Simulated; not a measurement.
# Au_Mg (−1) in a 72-atom cell of MgF2 (P4_2/mnm)

How does the lattice of MgF2 (P4_2/mnm) respond to Au_Mg at charge −1, and which states lie at the filling edge? The model is a cell of 72 host atoms with 1 Mg taken out and 1 Au put in.

Main program and level: unnamed code; plane-wave PAW DFT, PBEsol; relaxation and single points of a defect supercell at fixed charge in a uniform background.

## (1) The structure

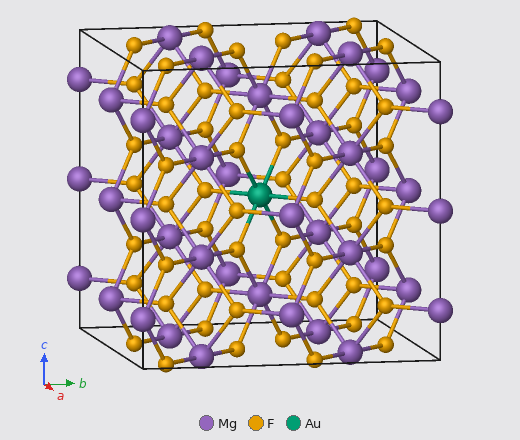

Start, viewed slightly off an axis; magnesium purple, fluorine orange, gold teal. Some periodic images of atoms are drawn too.

The cell holds 72 atoms: 23 Mg, 48 F and 1 Au. Cell: a = 9.279 Å, b = 9.279 Å, c = 9.191 Å, α = 90.0°, β = 90.0°, γ = 90.0°. It derives from MgF2 (space group P4_2/mnm). Nearest the centre at fractional (0.500, 0.500, 0.667): Au68 at 0.00 Å, F15 at 1.99 Å, F71 at 1.99 Å, F28 at 2.00 Å, F54 at 2.00 Å, F34 at 2.00 Å, F48 at 2.00 Å, Mg62 at 3.06 Å. The cell carries charge −1.

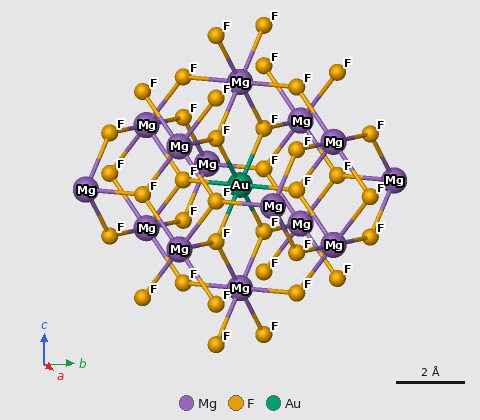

The atoms within 5 Å of the centre.

Coordinates:

```xyz
72
Lattice="9.2787 0.0000 0.0000 0.0000 9.2787 0.0000 0.0000 0.0000 9.1909" Properties=species:S:1:pos:R:3 pbc="T T T"
Mg    2.3197    2.3197    1.5318
Mg    0.0000    0.0000    0.0000
F     3.2315    3.2315    0.0000
F     3.7276    0.9118    1.5318
F     1.4079    1.4079    0.0000
F     0.9118    3.7276    1.5318
Mg    2.3197    2.3197    4.5955
Mg    0.0000    0.0000    3.0636
F     3.2315    3.2315    3.0636
F     3.7276    0.9118    4.5955
F     1.4079    1.4079    3.0636
F     0.9118    3.7276    4.5955
Mg    2.3197    2.3197    7.6591
Mg    0.0000    0.0000    6.1273
F     3.2315    3.2315    6.1273
F     3.7276    0.9118    7.6591
F     1.4079    1.4079    6.1273
F     0.9118    3.7276    7.6591
Mg    2.3197    6.9591    1.5318
Mg    0.0000    4.6394    0.0000
F     3.2315    7.8709    0.0000
F     3.7276    5.5512    1.5318
F     1.4079    6.0472    0.0000
F     0.9118    8.3669    1.5318
Mg    2.3197    6.9591    4.5955
Mg    0.0000    4.6394    3.0636
F     3.2315    7.8709    3.0636
F     3.7276    5.5512    4.5955
F     1.4079    6.0472    3.0636
F     0.9118    8.3669    4.5955
Mg    2.3197    6.9591    7.6591
Mg    0.0000    4.6394    6.1273
F     3.2315    7.8709    6.1273
F     3.7276    5.5512    7.6591
F     1.4079    6.0472    6.1273
F     0.9118    8.3669    7.6591
Mg    6.9591    2.3197    1.5318
Mg    4.6394    0.0000    0.0000
F     7.8709    3.2315    0.0000
F     8.3669    0.9118    1.5318
F     6.0472    1.4079    0.0000
F     5.5512    3.7276    1.5318
Mg    6.9591    2.3197    4.5955
Mg    4.6394    0.0000    3.0636
F     7.8709    3.2315    3.0636
F     8.3669    0.9118    4.5955
F     6.0472    1.4079    3.0636
F     5.5512    3.7276    4.5955
Mg    6.9591    2.3197    7.6591
Mg    4.6394    0.0000    6.1273
F     7.8709    3.2315    6.1273
F     8.3669    0.9118    7.6591
F     6.0472    1.4079    6.1273
F     5.5512    3.7276    7.6591
Mg    6.9591    6.9591    1.5318
Mg    4.6394    4.6394    0.0000
F     7.8709    7.8709    0.0000
F     8.3669    5.5512    1.5318
F     6.0472    6.0472    0.0000
F     5.5512    8.3669    1.5318
Mg    6.9591    6.9591    4.5955
Mg    4.6394    4.6394    3.0636
F     7.8709    7.8709    3.0636
F     8.3669    5.5512    4.5955
F     6.0472    6.0472    3.0636
F     5.5512    8.3669    4.5955
Mg    6.9591    6.9591    7.6591
Au    4.6394    4.6394    6.1273
F     7.8709    7.8709    6.1273
F     8.3669    5.5512    7.6591
F     6.0472    6.0472    6.1273
F     5.5512    8.3669    7.6591
```

The host's dielectric constants go in as inputs: (2.03, 2.03, 2.06) for the electrons alone, (5.73, 5.73, 4.84) with the ions, from a response run on this crystal (DFPT, PBEsol) at that run's own cell.

The cell's shortest repeat is 9.2 Å.

## (2) Relaxing the atoms, PBEsol

Each atom starts 0.05 Å or so off its site in a random direction: a symmetric start keeps its symmetry, and would miss off-centre moves and Jahn–Teller distortions. Forces are taken at one point at (¼, ¼, ¼). The cell holds 1 electron more than the neutral one, with a uniform background that keeps it neutral on the whole.

File qm1.relax/input.yaml:

```yaml
crystal:
  lattice:
    - [4.63936861, 0.0, 0.0]
    - [0.0, 4.63936861, 0.0]
    - [0.0, 0.0, 3.06364118]
  atoms:
    - { symbol: Mg, position: [0.5, 0.5, 0.5] }
    - { symbol: Mg, position: [0.0, 0.0, 0.0] }
    - { symbol: F, position: [0.69653738, 0.69653738, 0.0] }
    - { symbol: F, position: [0.80346262, 0.19653738, 0.5] }
    - { symbol: F, position: [0.30346262, 0.30346262, 0.0] }
    - { symbol: F, position: [0.19653738, 0.80346262, 0.5] }
  supercell: [2, 2, 3]
  defects: [{ substitution: { at: 67, symbol: Au } }]
total_charge: -1
basis:
  ecutwfc: 420
  xc_grid: 2
hamiltonian:
  xc: pbesol
  pseudopotentials: { kind: paw, paw: { folder: soft_1 }, xc_functional: pbe }
kpoints:
  mp_grid: { grid: [1, 1, 1], shift: [0.25, 0.25, 0.25] }
scf:
  occupations: { method: fixed }
  max_iter: 60
output:
  forces: true
  charged_corrections: { epsilon: [2.03, 2.03, 2.06], static_epsilon: [5.73, 5.73, 4.84] }
relax:
  f_tol: 0.02
  max_steps: 80
  random_displacement: { amplitude: 0.05, seed: 6370 }
checkpoint:
  write: "../qm1.relax.run"
  compress: false
  write_wavefunctions: true
  write_every: 100000
```

On the command line:

```console
dft run input.yaml --threads 4 --pin off --max-ram 15073MiB --backend cpu --events-out ev --progress --plain --runs-dir out
```

Numbers of over 12 decimals in the logs are rounded to 6 here.

What it wrote:

```text
[... repeated set-up lines and file paths are left out, and long positions are rounded to six places ...]
Engine: dft, aarch64-unknown-linux-gnu
Pseudopotentials: kind: paw
Pseudopotential: Mg, paw, valence charge 10, recommended cutoff 420 eV (normal), soft_1/Mg.paw
Pseudopotential: F, paw, valence charge 7, recommended cutoff 420 eV (normal), soft_1/F.paw
Pseudopotential: Au, paw, valence charge 19, recommended cutoff 420 eV (normal), soft_1/Au.paw
Functional definition: PBEsol
  exchange = pbesol_x
  correlation = pbesol_c
Crystal: 72 atoms, lattice volume = 791.292 Å³
Basis set: ecut = 420 eV, 15483 PW (Γ), exchange–correlation on 128×128×128 points (8 copies of the dense FFT grid, shifted against one another)
Bands: 365, of which v1, the nominal top of the filled ones, is band 293 counted from 1 (292 counted from 0)
Symmetry: 1 space group operations
k-points: 1
Non-local potential: Mg, projectors of the file, l = 0: 3, l = 1: 2, l = 2: 1
Non-local potential: F, projectors of the file, l = 0: 2, l = 1: 2, l = 2: 1
Non-local potential: Au, projectors of the file, l = 0: 3, l = 1: 2, l = 2: 2, l = 3: 1
PAW form: soft (Blöchl's): semilocal exchange-correlation on the pseudo side does not see the compensation charge
PAW frozen core: Mg, regenerated for the run's functional, and the local potential with it (the file was generated under x = pbe(κ = 0.804, μ = 0.219515), c = pbe(β = 0.066725))
PAW frozen core: F, regenerated for the run's functional, and the local potential with it (the file was generated under x = pbe(κ = 0.804, μ = 0.219515), c = pbe(β = 0.066725))
PAW frozen core: Au, regenerated for the run's functional, and the local potential with it (the file was generated under x = pbe(κ = 0.804, μ = 0.219515), c = pbe(β = 0.066725))
PAW one-centre angular grid: Mg, 110 points (default); XC on 64 Gauss nodes
PAW one-centre angular grid: F, 110 points (default); XC on 64 Gauss nodes
PAW one-centre angular grid: Au, 590 points (default); XC on 64 Gauss nodes
Initial density: superposition of atomic densities (chi_scale 0.1, normalization cell, long waves kept (reshape's long-wave potential 0.12 eV rms))
Initial wavefunctions: pseudopotential atomic-orbital guess
Functional: x = pbesol(κ = 0.804, μ = 0.123457), c = pbesol(β = 0.046)
SCF iter   1: F=—  HF=-95532.134514 eV  |F-HF|=—  |Δ(HF+E_count)|=         —  Δρ=1.18e-1  dr2=7.68e1  ethr=3.10e-3  ⟨swp⟩=5.0  Hψ=1087  notcnv=0  defer=69
preconditioner: auto → Resta (q_TF=auto, 2.595 Å⁻¹)  ε∞=3.1  [insulator: Δε(μ)=1.911 eV  Ē_g=18.171 eV  n_scr=250 (ndim 8)  ℏωp=26.2 eV  f_vac=0.006  ε∞_Penn≈3.1]
SCF iter   2: F=—  HF=-95508.970158 eV  |F-HF|=—  |Δ(HF+E_count)|=    2.32e1  Δρ=5.54e-2  dr2=2.76e1  ethr=3.10e-3  ⟨swp⟩=3.0  Hψ=691  notcnv=0  defer=68
SCF iter   3: F=—  HF=-95509.779558 eV  |F-HF|=—  |Δ(HF+E_count)|=   8.09e-1  Δρ=3.58e-2  dr2=1.36e1  ethr=3.10e-3  ⟨swp⟩=2.0  Hψ=664  notcnv=0  defer=68
SCF iter   4: F=—  HF=-95506.710381 eV  |F-HF|=—  |Δ(HF+E_count)|=    3.07e0  Δρ=1.71e-2  dr2=3.80e0  ethr=2.32e-3  ⟨swp⟩=2.0  Hψ=664  notcnv=0  defer=68
SCF iter   5: F=—  HF=-95505.670778 eV  |F-HF|=—  |Δ(HF+E_count)|=    1.04e0  Δρ=5.94e-3  dr2=3.59e-1  ethr=6.48e-4  ⟨swp⟩=2.0  Hψ=664  notcnv=0  defer=68
SCF iter   6: F=—  HF=-95506.149527 eV  |F-HF|=—  |Δ(HF+E_count)|=   4.79e-1  Δρ=3.41e-2  dr2=1.61e1  ethr=6.13e-5  ⟨swp⟩=3.0  Hψ=688  notcnv=0  defer=70
SCF iter   7: F=—  HF=-95505.885091 eV  |F-HF|=—  |Δ(HF+E_count)|=   2.64e-1  Δρ=8.15e-3  dr2=1.02e0  ethr=6.13e-5  ⟨swp⟩=5.0  Hψ=603  notcnv=0  defer=70
SCF iter   8: F=—  HF=-95505.754311 eV  |F-HF|=—  |Δ(HF+E_count)|=   1.31e-1  Δρ=6.27e-3  dr2=6.05e-1  ethr=6.13e-5  ⟨swp⟩=2.0  Hψ=398  notcnv=0  defer=70
SCF iter   9: F=—  HF=-95505.680762 eV  |F-HF|=—  |Δ(HF+E_count)|=   7.35e-2  Δρ=4.81e-3  dr2=3.21e-1  ethr=6.13e-5  ⟨swp⟩=3.0  Hψ=305  notcnv=0  defer=70
SCF iter  10: F=—  HF=-95505.655981 eV  |F-HF|=—  |Δ(HF+E_count)|=   2.48e-2  Δρ=3.96e-3  dr2=2.13e-1  ethr=5.48e-5  ⟨swp⟩=2.0  Hψ=392  notcnv=0  defer=70
SCF iter  11: F=—  HF=-95505.888478 eV  |F-HF|=—  |Δ(HF+E_count)|=   2.32e-1  Δρ=3.29e-2  dr2=1.52e1  ethr=3.64e-5  ⟨swp⟩=3.0  Hψ=594  notcnv=0  defer=70  recentre
SCF iter  12: F=—  HF=-95505.639581 eV  |F-HF|=—  |Δ(HF+E_count)|=   2.49e-1  Δρ=3.00e-3  dr2=1.22e-1  ethr=3.64e-5  ⟨swp⟩=2.0  Hψ=662  notcnv=0  defer=70
SCF iter  13: F=—  HF=-95505.644181 eV  |F-HF|=—  |Δ(HF+E_count)|=   4.60e-3  Δρ=3.32e-3  dr2=1.63e-1  ethr=2.08e-5  ⟨swp⟩=1.0  Hψ=297  notcnv=0  defer=68
SCF iter  14: F=—  HF=-95505.634961 eV  |F-HF|=—  |Δ(HF+E_count)|=   9.22e-3  Δρ=2.59e-3  dr2=8.67e-2  ethr=2.08e-5  ⟨swp⟩=2.0  Hψ=301  notcnv=0  defer=68
SCF iter  15: F=—  HF=-95505.634512 eV  |F-HF|=—  |Δ(HF+E_count)|=   4.49e-4  Δρ=2.60e-3  dr2=9.36e-2  ethr=1.48e-5  ⟨swp⟩=1.0  Hψ=297  notcnv=0  defer=68
SCF iter  16: F=—  HF=-95505.630326 eV  |F-HF|=—  |Δ(HF+E_count)|=   4.19e-3  Δρ=2.01e-3  dr2=5.36e-2  ethr=1.48e-5  ⟨swp⟩=2.0  Hψ=298  notcnv=0  defer=68
SCF iter  17: F=—  HF=-95505.631167 eV  |F-HF|=—  |Δ(HF+E_count)|=   8.41e-4  Δρ=2.33e-3  dr2=7.75e-2  ethr=9.15e-6  ⟨swp⟩=1.0  Hψ=297  notcnv=0  defer=68
SCF iter  18: F=—  HF=-95505.628520 eV  |F-HF|=—  |Δ(HF+E_count)|=   2.65e-3  Δρ=1.48e-3  dr2=2.47e-2  ethr=9.15e-6  ⟨swp⟩=2.0  Hψ=298  notcnv=0  defer=68
SCF iter  19: F=—  HF=-95505.627661 eV  |F-HF|=—  |Δ(HF+E_count)|=   8.59e-4  Δρ=1.30e-3  dr2=1.96e-2  ethr=4.21e-6  ⟨swp⟩=2.0  Hψ=298  notcnv=0  defer=68
SCF iter  20: F=—  HF=-95505.627763 eV  |F-HF|=—  |Δ(HF+E_count)|=   1.02e-4  Δρ=2.20e-3  dr2=6.05e-2  ethr=3.34e-6  ⟨swp⟩=2.0  Hψ=301  notcnv=0  defer=68  recentre
SCF iter  21: F=—  HF=-95505.627815 eV  |F-HF|=—  |Δ(HF+E_count)|=   5.22e-5  Δρ=2.23e-3  dr2=6.27e-2  ethr=3.34e-6  ⟨swp⟩=1.0  Hψ=297  notcnv=0  defer=68
SCF iter  22: F=—  HF=-95505.635113 eV  |F-HF|=—  |Δ(HF+E_count)|=   7.30e-3  Δρ=2.54e-2  dr2=8.81e0  ethr=3.34e-6  ⟨swp⟩=2.0  Hψ=301  notcnv=0  defer=69  recentre
SCF iter  23: F=—  HF=-95505.626773 eV  |F-HF|=—  |Δ(HF+E_count)|=   8.34e-3  Δρ=7.70e-4  dr2=7.59e-3  ethr=3.34e-6  ⟨swp⟩=2.0  Hψ=662  notcnv=0  defer=68
SCF iter  24: F=—  HF=-95505.643261 eV  |F-HF|=—  |Δ(HF+E_count)|=   1.65e-2  Δρ=2.98e-2  dr2=1.24e1  ethr=1.29e-6  ⟨swp⟩=2.0  Hψ=568  notcnv=0  defer=68
SCF iter  25: F=—  HF=-95505.638410 eV  |F-HF|=—  |Δ(HF+E_count)|=   4.85e-3  Δρ=2.78e-2  dr2=1.07e1  ethr=1.29e-6  ⟨swp⟩=1.0  Hψ=297  notcnv=0  defer=68
SCF iter  26: F=—  HF=-95505.628844 eV  |F-HF|=—  |Δ(HF+E_count)|=   9.57e-3  Δρ=1.07e-3  dr2=1.58e-2  ethr=1.29e-6  ⟨swp⟩=2.0  Hψ=568  notcnv=0  defer=68
[...]
SCF iter  38: F=—  HF=-95505.627987 eV  |F-HF|=—  |Δ(HF+E_count)|=   1.83e-3  Δρ=7.97e-4  dr2=8.81e-3  ethr=2.65e-7  ⟨swp⟩=2.0  Hψ=566  notcnv=0  defer=70
SCF iter  39: F=—  HF=-95505.627877 eV  |F-HF|=—  |Δ(HF+E_count)|=   1.11e-4  Δρ=5.83e-4  dr2=4.54e-3  ethr=2.65e-7  ⟨swp⟩=2.0  Hψ=299  notcnv=0  defer=70
SCF iter  40: F=—  HF=-95505.627863 eV  |F-HF|=—  |Δ(HF+E_count)|=   1.34e-5  Δρ=2.95e-4  dr2=1.11e-3  ethr=2.65e-7  ⟨swp⟩=1.0  Hψ=297  notcnv=0  defer=70
SCF iter  41: F=—  HF=-95505.627857 eV  |F-HF|=—  |Δ(HF+E_count)|=   6.36e-6  Δρ=1.19e-4  dr2=1.99e-4  ethr=1.90e-7  ⟨swp⟩=1.0  Hψ=297  notcnv=0  defer=70
SCF iter  42: F=—  HF=-95505.627856 eV  |F-HF|=—  |Δ(HF+E_count)|=   1.55e-6  Δρ=9.93e-5  dr2=1.36e-4  ethr=3.39e-8  ⟨swp⟩=1.0  Hψ=297  notcnv=0  defer=70
SCF iter  43: F=—  HF=-95505.627855 eV  |F-HF|=—  |Δ(HF+E_count)|=   4.38e-7  Δρ=1.17e-4  dr2=1.94e-4  ethr=2.31e-8  ⟨swp⟩=1.0  Hψ=297  notcnv=0  defer=70
SCF iter  44: F=—  HF=-95505.627853 eV  |F-HF|=—  |Δ(HF+E_count)|=   1.70e-6  Δρ=3.86e-5  dr2=2.14e-5  ethr=2.31e-8  ⟨swp⟩=1.0  Hψ=297  notcnv=0  defer=70
SCF iter  45: F=-95505.627852 eV  HF=-95505.627853 eV  |F-HF|=1.48e-6  |Δ(HF+E_count)|=   3.20e-7  Δρ=1.05e-5  dr2=1.61e-6  ethr=1.71e-9  ⟨swp⟩=2.0  Hψ=748  notcnv=0
SCF 1 converged in 45 iterations: F = -95505.627852 eV  dr2 = 1.61e-6
  greatest PAW one-centre occupation: 1.001 electrons in one spin orbital (limit 2), on the Au atom at site 67 (counted from 0), in its partial waves of l = 1
relax step   1: F+E_penalty+E_count = -95505.62785164 eV  Δ(F+E_penalty+E_count) = +0.000e0 eV  max|allowed force component| = 5.525e0 eV/Å  Δτ_max = 0.0000 Å  (45 SCF iters, dr2 threshold 1.00e-5 eV, accepted)
[... the SCF cycles and remarks between the steps are left out from here to the last step ...]
relax step   2: F+E_penalty+E_count = -95510.29265624 eV  Δ(F+E_penalty+E_count) = -4.665e0 eV  max|allowed force component| = 2.463e0 eV/Å  Δτ_max = 0.1966 Å  (6 SCF iters, dr2 threshold 1.00e-4 eV, accepted)
relax step   3: F+E_penalty+E_count = -95511.80495263 eV  Δ(F+E_penalty+E_count) = -1.512e0 eV  max|allowed force component| = 7.351e-1 eV/Å  Δτ_max = 0.2000 Å  (6 SCF iters, dr2 threshold 1.00e-4 eV, accepted)
relax step   4: F+E_penalty+E_count = -95512.08971668 eV  Δ(F+E_penalty+E_count) = -2.848e-1 eV  max|allowed force component| = 2.667e-1 eV/Å  Δτ_max = 0.1708 Å  (6 SCF iters, dr2 threshold 4.82e-5 eV, accepted)
relax step   5: F+E_penalty+E_count = -95512.12265706 eV  Δ(F+E_penalty+E_count) = -3.294e-2 eV  max|allowed force component| = 9.631e-2 eV/Å  Δτ_max = 0.0554 Å  (6 SCF iters, dr2 threshold 6.34e-6 eV, accepted)
relax step   6: F+E_penalty+E_count = -95512.12424122 eV  Δ(F+E_penalty+E_count) = -1.584e-3 eV  max|allowed force component| = 1.588e-2 eV/Å  Δτ_max = 0.0057 Å  (5 SCF iters, dr2 threshold 1.21e-6 eV, accepted)
iter 1 solved again at ethr=6.42e-11 eV; its pass at ethr=3.10e-3 eV (dr2=3.76e-7 eV) is discarded
SCF iter   1: F=—  HF=-95512.124412 eV  |F-HF|=—  |Δ(HF+E_count)|=         —  Δρ=8.67e-6  dr2=3.77e-7  ethr=6.42e-11  ⟨swp⟩=1.0  Hψ=893  notcnv=0  defer=67
SCF iter   2: F=—  HF=-95512.124241 eV  |F-HF|=—  |Δ(HF+E_count)|=   1.71e-4  Δρ=4.47e-6  dr2=1.07e-7  ethr=6.42e-11  ⟨swp⟩=2.0  Hψ=591  notcnv=0  defer=67
SCF iter   3: F=-95512.124241 eV  HF=-95512.124241 eV  |F-HF|=5.33e-9  |Δ(HF+E_count)|=   6.16e-8  Δρ=2.09e-6  dr2=2.94e-8  ethr=1.71e-11  ⟨swp⟩=3.0  Hψ=950  notcnv=0
SCF 7 converged in 3 iterations: F = -95512.124241 eV  dr2 = 2.94e-8
relax step   7: F+E_penalty+E_count = -95512.12424132 eV  Δ(F+E_penalty+E_count) = -1.059e-7 eV  max|allowed force component| = 1.596e-2 eV/Å  Δτ_max = 0.0000 Å  (3 SCF iters, accepted)
NSCF: frozen V_eff on 1 k-points
the band table was solved once a step of the walk had ended and its energy, with any forces and stress, was formed, with the checks that follow a solve (1509 applications of the Hamiltonian). They found nothing against the state; [...]
SCF converged after 3 iterations
Free energy (F): -95512.124241 eV
Harris-Foulkes:  -95512.124241 eV  (|F-HF|=5.33e-9)
Internal energy: -95512.124241 eV  (E = F + TS)
E sigma→0 (E₀):  -95512.124241 eV
Fermi energy:    6.480827 eV
--- Per-component energies (eV) ---
  E_band       = -9828.417450
  E_kinetic    = 11779.445604
  E_local      = -66951.150116  (includes V_loc(G=0)·N_el)
  E_nonlocal   = 8803.815239
  E_hartree    = 23604.801684
  E_xc         = -4503.027143
  E_vxc        = -5800.939282  (∫ρ·V_xc dr)
  E_paw        = -25778.373559  (= ΣΔE_a)
  E_vpaw       = -4869.225936  (= ΣTr[D̂ρ^β])
  E_aug_tail   = 0.030475  (compensation charges beyond the density's cutoff)
  E_ewald      = -42471.367034
  E_core_change = 3.700608  (= ΣΔE_core)
  E_smearing   = -0.000000  (= −TS)
  E_closure    = 0.000000  (closes the sum)
  E_deformation_potential = -13.067465  (in the stress; not in F)
  Σ components = -95512.124241   (vs F -95512.124241, Δ=0.00e0)
--- Forces (eV/Å), atoms counted from 1 ---
  atom   1  Mg     0.00323813     0.00171447    -0.00026766
  atom   2  Mg    -0.00013495    -0.00049539     0.00264242
  [... 12 atoms left out ...]
  atom  15  F      0.00173787     0.00093506    -0.00098730
  [... 12 atoms left out ...]
  atom  28  F     -0.00156224     0.00161388    -0.00262848
  [... 5 atoms left out ...]
  atom  34  F     -0.00083279     0.00073030     0.00469548
  atom  35  F     -0.00272326     0.00270215     0.00034815
  [... 12 atoms left out ...]
  atom  48  F      0.00069132    -0.00079533    -0.00186598
  [... 5 atoms left out ...]
  atom  54  F      0.00124356    -0.00108437     0.00233633
  [... 1 atom left out ...]
  atom  56  Mg     0.00070626     0.00029593    -0.01518596
  [... 5 atoms left out ...]
  atom  62  Mg     0.00155449    -0.00125957     0.01596020
  [... 5 atoms left out ...]
  atom  68  Au    -0.00216362     0.00178231    -0.00198816
  [... 2 atoms left out ...]
  atom  71  F     -0.00094795    -0.00165499    -0.00034906
  [... 1 atom left out ...]
  max |Σ_I F_I| component: 2.09e-5 eV/Å
--- Charged-cell corrections in eV (Makov–Payne, q = -1.000 e, ε = [5.730, 5.730, 4.840]) ---
  F (periodic)     = -95512.124241  (uncorrected; the corrections below are reported, never added to it)
  E_corr1          = +0.406973  (monopole, q²α_M/2ε̄L, of the cell on which ε is isotropic)
  F Makov-Payne    = -95511.717269  (F + E_corr1; no measured alignment; for a localised charge, not one spread in a band: unchecked)
  no potential alignment in this run, which stands beside a crystal: run the host's input off dft write-host-input, and read the two finished runs by dft place-levels (neither reads a slab, a wire or a sheet, whose cell leaves a vacuum)
--- Band table (eV) ---
  k-point 0: bands = ["-96.3969", "-68.1653", "-68.1651", "-68.1085", [... 357 left out ...] "18.1134", "18.1449", "18.2282", "18.2337"]
--- Relaxed structure (7 steps of the walk, 7 accepted, 0 SCFs on fresh bases) ---
  F+E_penalty+E_count = -95512.12424132 eV   max|allowed force component| = 1.596e-2 eV/Å
  atoms:
    - { symbol: Mg, position: [0.250524, 0.250728, 0.166755] }
    - { symbol: Mg, position: [-0.000432, -0.000237, 0.001666] }
    [... 12 atoms left out ...]
    - { symbol: F, position: [0.333803, 0.334130, 0.666756] }
    [... 12 atoms left out ...]
    - { symbol: F, position: [0.385228, 0.614320, 0.457641] }
    [... 5 atoms left out ...]
    - { symbol: F, position: [0.385118, 0.614223, 0.875824] }
    - { symbol: F, position: [0.148848, 0.654350, 0.666729] }
    [... 12 atoms left out ...]
    - { symbol: F, position: [0.614364, 0.385221, 0.456813] }
    [... 5 atoms left out ...]
    - { symbol: F, position: [0.614244, 0.385064, 0.876672] }
    [... 1 atom left out ...]
    - { symbol: Mg, position: [0.499455, 0.499857, 0.002833] }
    [... 5 atoms left out ...]
    - { symbol: Mg, position: [0.499474, 0.499900, 0.330630] }
    [... 5 atoms left out ...]
    - { symbol: Au, position: [0.500408, 0.498833, 0.666771] }
    [... 2 atoms left out ...]
    - { symbol: F, position: [0.665175, 0.665436, 0.666731] }
    [... 1 atom left out ...]
```

It took 2 min on 4 threads of Arm Neoverse V1, shared host; peak memory 1.9 GiB.

(Continued in part 2 of 2.)

[Logs are printed without paths, hosts, clocks, repeated set-up lines and the standing remarks that a program may print on its own settings, such as how far it seeks lower states.]

[Hosts, paths, dates, database ids (printed as entryN), source tags and the programs' standing remarks are cut or masked in the printed files.]

[A defect's name tells the site on which it was built; relaxed atoms can leave that site.]

[For some hosts the program warned that the k-mesh of the response run may be too coarse for force constants and the static dielectric constant; such warnings are not shown here.]
